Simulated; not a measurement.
# EuMgAg: which moments are parallel?

EuMgAg (space group Pnma, No. 62). Collinear spins, PBEsol+U. Red arrows stand for moments up, blue ones for moments down; the arrows' direction in space is only a way to draw them. Other atoms are drawn small. Thin lines mark a cell that repeats in the calculation.

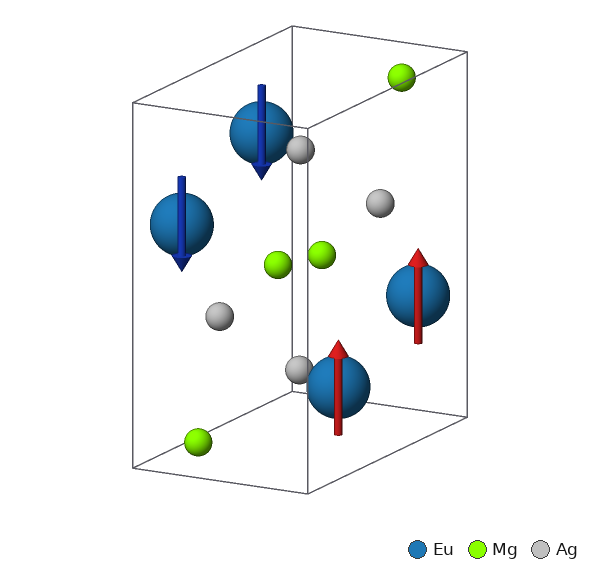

The Eu atoms carry 6.95 μB each, as the program attributes them to the atoms. Counted once each, as many moments point up as down, so the order is antiferromagnetic. Seen from any one Eu atom, both Eu at 3.93 Å are antiparallel; both Eu at 4.04 Å are parallel; both Eu at 4.65 Å are parallel. Whether this order is the lowest in energy takes runs of other orders to tell.

Measured cost: 11 min on 4 threads of Arm Neoverse V1, shared host (SCF, PBEsol+U, spin-polarised, EuMgAg, 12 atoms, k-mesh 6×8×4, cutoff 420 eV).
